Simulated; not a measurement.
# Magnetic orders of MnS

MnS in the cubic space group Fm3̄m, with a = 5.209 Å. Several collinear patterns were run to self-consistency, and a Heisenberg model was made from the exchange couplings of one of them. Level: PBEsol+U, with U = 4 eV on Mn d.

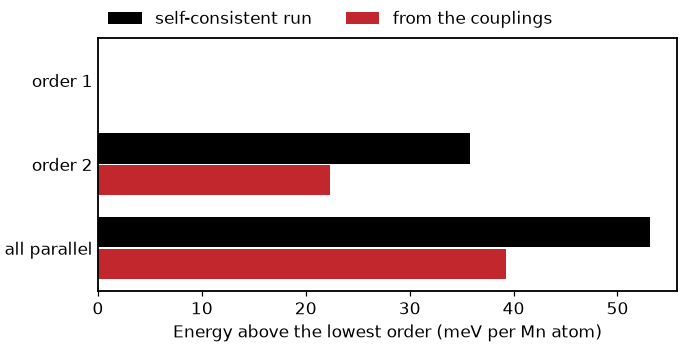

The table tells how many Mn neighbours at a given distance are antiparallel, for the strongest couplings that tell these orders apart (J in meV). Turning one neighbour from parallel to antiparallel adds 2J to the energy per atom.

| order | of 12 at 3.68 Å (J = −0.64) | of 6 at 5.21 Å (J = −2.18) | of 24 at 6.38 Å (J = −0.10) | of 24 at 8.24 Å (J = −0.09) | self-consistent (meV) | from couplings (meV) |
| --- | --- | --- | --- | --- | --- | --- |
| order 1 | 6 | 6 | 12 | 12 | 0.00 | 0.00 |
| order 2 | 8 | 0 | 16 | 16 | 35.8 | 22.4 |
| all parallel | 0 | 0 | 0 | 0 | 53.1 | 39.3 |

Of the three collinear orders, order 1 is lowest, 35.8 meV under order 2. By the couplings that comes mainly from the neighbours at 5.21 Å, of which 6 point the other way in order 1 and none in order 2. The parallel order costs the most, 53.1 meV. Other patterns weren't tried. The couplings, taken from small rotations in the lowest state, give these energies only roughly: they are off by up to 13.8 meV. The measured Néel temperature is about 150 K (arXiv:1108.4537).

Unless a measurement is named, the values are calculated.

Wall times of the underlying runs (PBEsol+U, spin-polarised, MnS, cutoff 420 eV), all on 4 threads of Arm Neoverse N1, shared host:

| run | atoms | k-mesh | wall time |
| --- | --- | --- | --- |
| SCF | 2 | 10×10×10 | 2.6 s |
| SCF | 4 | 10×5×10 | 5.7 s |
| SCF | 4 | 10×10×5 | 19 s |
| SCF, exchange couplings and bands, from a saved state | 4 | 10×10×5 | 5.9 min |

Each time is that of one step. Some steps read the files of earlier runs, which need not all be listed here.
